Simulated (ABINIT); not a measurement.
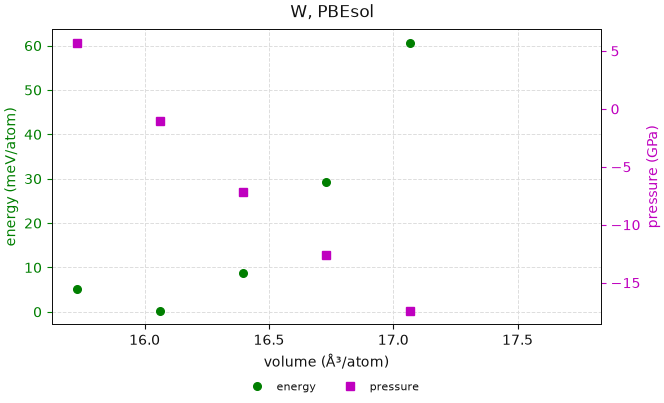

The picture above shows the energy and pressure against volume for W, space group Fm-3m (No. 225).

Starting cell:
```yaml
crystal:
  lattice:
    - [0.00000, 2.03000, 2.03000]
    - [2.03000, 0.00000, 2.03000]
    - [2.03000, 2.03000, 0.00000]
  atoms:
    - { symbol: W, position: [0.00000, 0.00000, 0.00000] }
```

Computed with ABINIT 10.8.3: plane-wave DFT, no spin polarisation; energies at scaled volumes of the given cell, shape and fractions fixed, counted from the fit's minimum, third-order Birch-Murnaghan fit. Level: PBEsol.

| setting | value |
| --- | --- |
| k mesh | 11×11×11 |
| occupations | Fermi–Dirac |
| smearing width | 0.05 eV |
| potentials | PseudoDojo NC SR PBEsol v0.4.1 standard |
| wave cutoff | 1007 eV |

The points at volume 17.40 Å³/atom and 17.73 Å³/atom are left out of the plot. What values does the calculation give there?

```csv
volume (Å³/atom),energy (meV/atom),pressure (GPa)
17.40,102,-21.76
17.73,151,-25.60
```

Caveats: pressures at fixed basis lie under the slope of the energies.

The PBEsol equation of state behind this took 88 s of wall time on one thread of Arm Neoverse V2. Launch command: `abinit run.abi > log 2>&1`. The host was shared with other jobs.
